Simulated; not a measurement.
# ε₂ of BaZrO₃ by r²SCAN, PBE and LDA

BaZrO₃ (space group Pm3̄m, No. 221), a = 4.191 Å. The same cell was run with r²SCAN, PBE and LDA on 6 × 6 × 6 k-points, from independent transitions between the bands. The plot shows ε₂.

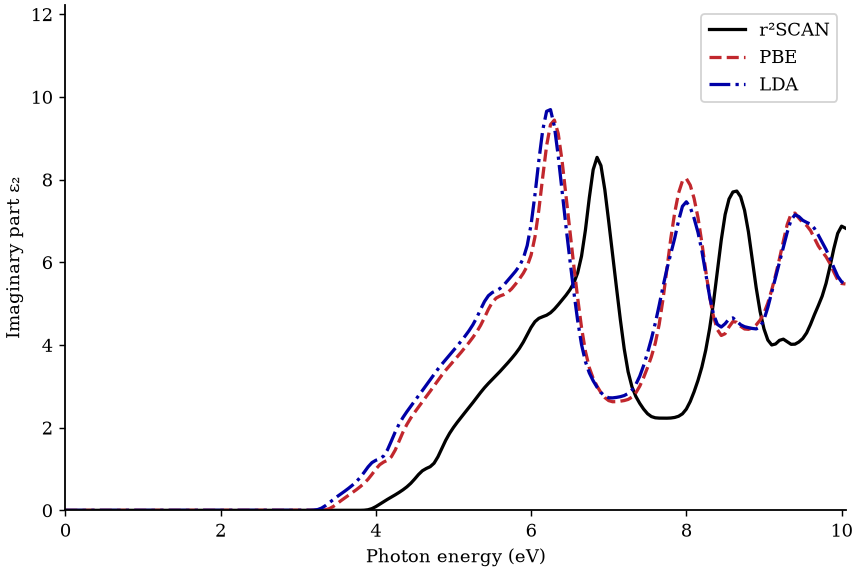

| functional | smallest vertical gap (eV) | ε∞ | one peak of ε₂ (eV) |
| --- | --- | --- | --- |
| r²SCAN | 3.97 | 4.49 | 6.9 |
| PBE | 3.43 | 4.99 | 6.3 |
| LDA | 3.32 | 5.11 | 6.2 |

r²SCAN opens the widest vertical gap, 3.97 eV, 0.65 eV more than LDA, and has the lowest ε∞. Small bumps can be left over from the k-mesh. Excitons are missing, so measured absorption is stronger near its onset. Local fields are left out. All of these functionals as a rule give too small a gap.

Unless a measurement is named, the values are calculated.

Measured cost of the runs behind these results (SCF and optical response, BaZrO3, 5 atoms, k-mesh 5×5×5, dense mesh 6×6×6), all on 4 threads of AMD EPYC 9R45 (Zen 5), shared host:

| level | cutoff | wall time |
| --- | --- | --- |
| PBE | 420 eV | 6.1 s |
| LDA | 420 eV | 6.1 s |
| r2SCAN | 500 eV | 8.3 s |
